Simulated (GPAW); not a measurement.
# Sn (I4_1/amd) in GPAW: single point with PBE

Aim: the single point of Sn with PBE.

Everything below comes from runs of GPAW 26.7.0. Logs are shortened: lines on timing, memory, paths and dates and some standing lists are left out, and cuts for length are marked. The log counts tension as positive stress, the text compression.

## 1. The structure

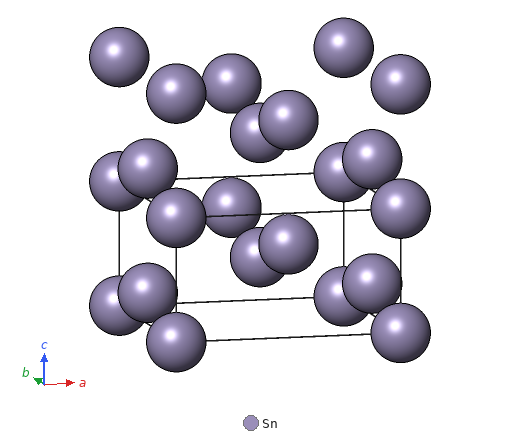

The structure, seen slightly off an axis (tin purple).

## 2. Single point, PBE

Input file run.py:

```python
from ase import Atoms
from ase.dft.bandgap import bandgap
from ase.io import write
from ase.units import GPa
from gpaw import GPAW, PW

atoms = Atoms(['Sn', 'Sn'],
              cell=[[-2.9401404553, 2.9401404553, 1.5993019889],
                    [2.9401404553, -2.9401404553, 1.5993019889],
                    [2.9401404553, 2.9401404553, -1.5993019889]],
              scaled_positions=[[0.0, 0.0, 0.0],
                                [0.75, 0.25, 0.5]],
              pbc=True)

calc = GPAW(mode=PW(450),
            xc='PBE',
            kpts={'size': (8, 8, 8), 'gamma': True},
            occupations={'name': 'fermi-dirac', 'width': 0.05},
            nbands=24,
            maxiter=120,
            txt='gpaw.txt')
atoms.calc = calc
energy = atoms.get_potential_energy()
forces = atoms.get_forces()
stress = atoms.get_stress()
calc.write('gs.gpw')
write('result.traj', atoms)
print(f'Energy: {energy:.6f} eV')
print('Forces (eV/A):')
print(forces.round(4))
print('Stress (GPa):', (stress / GPa).round(3))
print('Fermi level:', round(calc.get_fermi_level(), 4), 'eV')
print(f'Gap: {bandgap(calc)[0]:.4f} eV, direct: {bandgap(calc, direct=True)[0]:.4f} eV')
```

Potentials or basis: GPAW PAW data sets (gpaw-data 1.2.1), pw.

Command:

```bash
> OMP_NUM_THREADS=1 python run.py
```

gpaw.txt:

```text
__  _  _
 | _ |_)|_||  |
 |__||  | ||/\| - 26.7.0

Input parameters:
  mode=PW(ecut=450.00000000000006),
  kpts=MonkhorstPack(size=(8, 8, 8), gamma=True),
  maxiter=120,
  nbands=24,
  occupations=Occupations(name='fermi-dirac', width=0.05),
  xc=XC(name='PBE')

Diagonalizing LCAO Hamiltonian
Converting LCAO to pw mode

         Sn

       Sn

Atoms  # Å, Bohr magnetons
|   | symbol |        x |        y |        z |    initial magnetic moments |
|---|--------|----------|----------|----------|-----------------------------|
| 0 |     Sn | 0.000000 | 0.000000 | 0.000000 | ( 0.0000,  0.0000,  0.0000) |
| 1 |     Sn | 0.000000 | 2.940140 | 0.799651 | ( 0.0000,  0.0000,  0.0000) |

Unit cell  # Å
| periodic |         x |         y |         z |  lengths |     angles |
|----------|-----------|-----------|-----------|----------|------------|
|      yes | -2.940140 |  2.940140 |  1.599302 | 4.454954 |  97.404686 |
|      yes |  2.940140 | -2.940140 |  1.599302 | 4.454954 |  97.404686 |
|      yes |  2.940140 |  2.940140 | -1.599302 | 4.454954 | 137.923144 |

Number of symmetries: 8
Symmetry operations  # r_c * U_cc + t_c -> r_c
|   | kind |            matrix            |
|---|------|------------------------------|
| 0 |  σ   |  1, 1, 1,  0, 0,-1,  0,-1, 0 |
| 1 |  E   |  1, 0, 0,  0, 1, 0,  0, 0, 1 |
| 2 |  C2  |  0, 1, 0,  1, 0, 0, -1,-1,-1 |
| 3 |  S4  |  0, 0, 1, -1,-1,-1,  0, 1, 0 |
| 4 |  σ   |  0, 0,-1,  1, 1, 1, -1, 0, 0 |
| 5 |  C2  |  0,-1, 0, -1, 0, 0,  0, 0,-1 |
| 6 |  C2  | -1, 0, 0,  0,-1, 0,  1, 1, 1 |
| 7 |  S4  | -1,-1,-1,  0, 0, 1,  1, 0, 0 |

BZ-sampling:
  Number of BZ points: 512
  Number of IBZ points: 59

  Monkhorst-Pack size: [8, 8, 8]
  Monkhorst-Pack shift: [0.0625, 0.0625, 0.0625]

K-points  # in reciprocal-cell coordinates
|     |                                coordinates |     weight |
|-----|--------------------------------------------|------------|
|   0 | (  0.00000000,   0.00000000,   0.00000000) | 0.00195312 |
|   1 | (  0.12500000,  -0.12500000,   0.00000000) | 0.00781250 |
|   2 | (  0.12500000,  -0.12500000,   0.12500000) | 0.00781250 |
|   3 | (  0.12500000,   0.00000000,   0.00000000) | 0.01562500 |
|   4 | (  0.12500000,   0.12500000,  -0.12500000) | 0.00390625 |
|   5 | (  0.25000000,  -0.25000000,   0.00000000) | 0.00781250 |
|   6 | (  0.25000000,  -0.25000000,   0.12500000) | 0.01562500 |
|   7 | (  0.25000000,  -0.25000000,   0.25000000) | 0.00781250 |
|   8 | (  0.25000000,  -0.12500000,   0.00000000) | 0.03125000 |
|   9 | (  0.25000000,  -0.12500000,   0.12500000) | 0.01562500 |
| ... |                                            |            |
|  58 | (  0.50000000,   0.50000000,   0.50000000) | 0.00195312 |

Plane wave coefficients: 1226
Cutoff: 450.00000000000006 eV

Spin-components: 1 (collinear spins)
Bands:           24
Projectors:      12
Spin-degeneracy: 2
Datatype:        complex128

Parallelization:
  kpt:    1
  domain: 1
  band:   1

Density:
  Valence electrons: 28.0
  Components: 1
  Grid points: [24 24 24]
  Charge: 0.0  # |e|

Potential:
  Grid points: [24 24 24]

species:
  Sn:
    name:    Tin
    Z:       50.0
    valence: 14
    core:    36
    charge:  0.0  # [|e|]
    compensation charges:
      type: gauss
      rc: 0.38  # [Å]
      lmax: 2
    cutoffs:
      filter: 2.23  # [Å]
      core: 2.35  # [Å]
    projectors
    | kind |    occ | energy [eV] | rcut [Å] |
    |------|--------|-------------|----------|
    |   5s |  2.000 |     -10.538 |    1.201 |
    |   5p |  2.000 |      -3.696 |    1.270 |
    |   4d | 10.000 |     -25.845 |    1.185 |
    |    s |        |      16.674 |    1.201 |
    |    p |        |      23.515 |    1.270 |
    |    d |        |       1.367 |    1.185 |

    Using partial waves for Sn as LCAO basis

Reference energy: -336021.386614  # eV

eigensolver:
  PPCG
  Converge bands: occupied
  niter=2

density mixing:
  MSR1-Mixer
  Pratt-step length: 0.05
  Maximum mixing coefficient: 0.75
  Old densities: 10
  SVD Regularization: 0.005
  Good broyden scale: 1.0
  Trust region scale: 1.0
  Backstep threshold: 4.0
  History deletion threshold: 6.0
  Fourier metric: weight=20.0, sigma=0.015

occupation numbers:
  Fermi-Dirac:
    width: 0.0500  # eV

poisson solver:
  ecut: 3600.0000000000005  # eV

xc functional:
  name: PBE with 2 nearest neighbor stencil

convergence criteria:
- Maximum [total energy] change in last 3 cyles: 0.0005 eV / valence electron
- Maximum integral of absolute [dens]ity change: 0.0001 electrons / valence electron
- Maximum integral of absolute [eigenst]ate change: 4e-08 eV^2 / valence electron
maximum number of iterations: 120

SCF iterations
|iter     | |      energy | eigst |  dens |
|---------|-|-------------|-------|-------|
|iter:   1| |   -7.944495 | -0.19 |       |
|iter:   2| |   -7.944911 | -2.62 | -1.68 |
|iter:   3| |   -7.932934c| -2.82 | -1.71 |
|iter:   4| |   -7.935145c| -3.69 | -2.18 |
|iter:   5| |   -7.935515c| -4.56 | -2.77 |
|iter:   6| |   -7.935529c| -6.11 | -3.63 |
|iter:   7| |   -7.935529c| -7.31 | -4.31c|
|iter:   8| |   -7.935530c| -7.87c| -5.02c|

Converged in 8 steps
Energy contributions relative to reference atoms: (reference = -336021.386614)

Energy contributions:
  Kinetic:           9.953179
  Coulomb:          -9.366841
  Zero:              0.088075
  External:          0.000000
  Xc:               -8.604744
  Entropy:          -0.010398
  Spinorbit:         0.000000
  ----------------------------
  Free energy:      -7.940728
  Extrapolated:     -7.935530

dipole moment: (-16.438384, -3.446734, -5.408297)  # |e|*Ang

Fermi level: 6.876
Eigenvalues  # (at kpt = [0.000, 0.000, 0.000])
| band index |      eig [eV] | occ [0-2] |
|------------|---------------|-----------|
|          0 |       -14.712 |     2.000 |
|        ... |               |           |
|          6 |       -14.428 |     2.000 |
|          7 |       -14.428 |     2.000 |
|          8 |       -14.351 |     2.000 |
|          9 |       -14.245 |     2.000 |
|         10 |        -4.079 |     2.000 |
|         11 |         3.223 |     2.000 |
[... 8 lines left out ...]
|         20 |        17.309 |     0.000 |
|         21 |        18.001 |     0.000 |
|        ... |               |           |
|         23 |        18.199 |     0.000 |

No gap
No difference between direct/indirect transitions

Forces  # eV/Ang
|        x |       y |       z |
|----------|---------|---------|
|  0.00000 | 0.00000 | 0.00000 |  # Sn   0
| -0.00000 | 0.00000 | 0.00000 |  # Sn   1

Stress tensor  # eV/Ang^3
|        x |        y |         z |
|----------|----------|-----------|
| 0.006189 | 0.000000 |  0.000000 |
| 0.000000 | 0.006189 |  0.000000 |
| 0.000000 | 0.000000 | -0.002696 |

# Writing to gs.gpw (mode='')
```

Run time: 30 s. Hardware: 1 thread of Arm Neoverse V2, shared host; peak memory 0.17 GiB.

What came out:

- Free energy: -7.9407 eV
- Pressure: -0.5 GPa
- Band gap on the k mesh: none (metal or under the smearing width)

Caveat: the cutoff is short for stress and forces, so pressures can be off by a GPa or more.
